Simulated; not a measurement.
# Al₂O₃: holes along c and perpendicular to it

Al₂O₃, trigonal, space group P3̄m1 (No. 164), a = 2.988 Å and c = 8.024 Å. The plot compares the c axis with directions perpendicular to it, at 300 K. Bands from the unnamed code (r²SCAN, 18 × 18 × 6 k-points) were interpolated to a fine mesh. The curves assume rigid bands and one relaxation time τ for all carriers. The cell was relaxed with PBEsol.

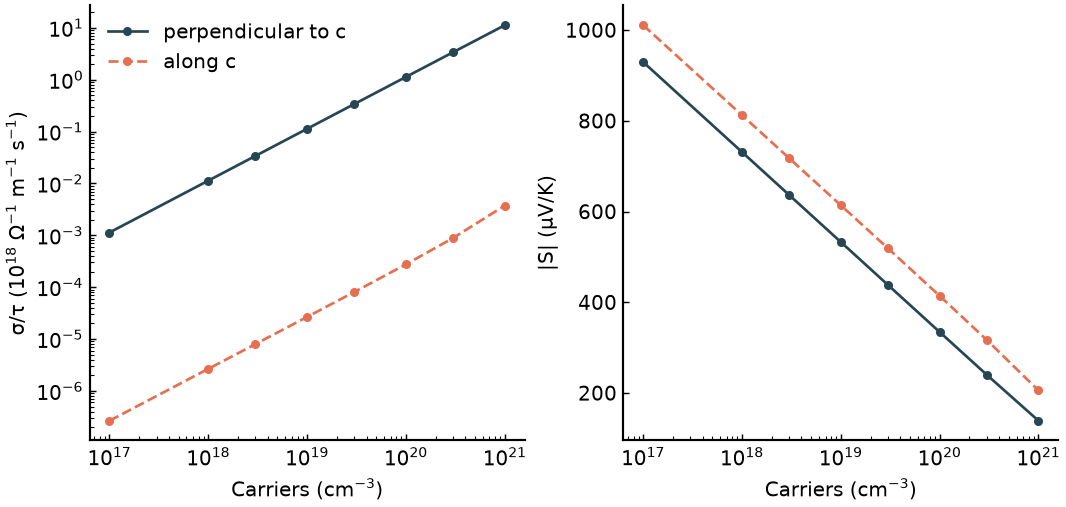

At 10²⁰ holes per cm³ σ/τ is 4100 times as large perpendicular to c as along it, while |S| differs by 80 µV/K (335 perpendicular to c, 414 along it). The ratio is that of σ/τ; a relaxation time that depends on direction would change it. Al₂O₃ normally takes another structure (R3̄c).

Values given without a source come from calculations.

Wall times in the study that this comes from, which may hold more runs than are used here (unnamed code, r2SCAN, Al2O3, 5 atoms, k-mesh 9×9×4, cutoff 600 eV), all on 4 threads of Intel Xeon Platinum 8488C (Sapphire Rapids), shared host:

| run | dense mesh | wall time |
| --- | --- | --- |
| SCF | – | 2 s |
| SCF, dense-mesh levels and bands, from a saved state | 18×18×6 | 5 s |
| SCF and states at listed k-points, from a saved state | – | 3 s |

Each time is that of one step. Some steps read the files of earlier runs, which need not all be listed here.
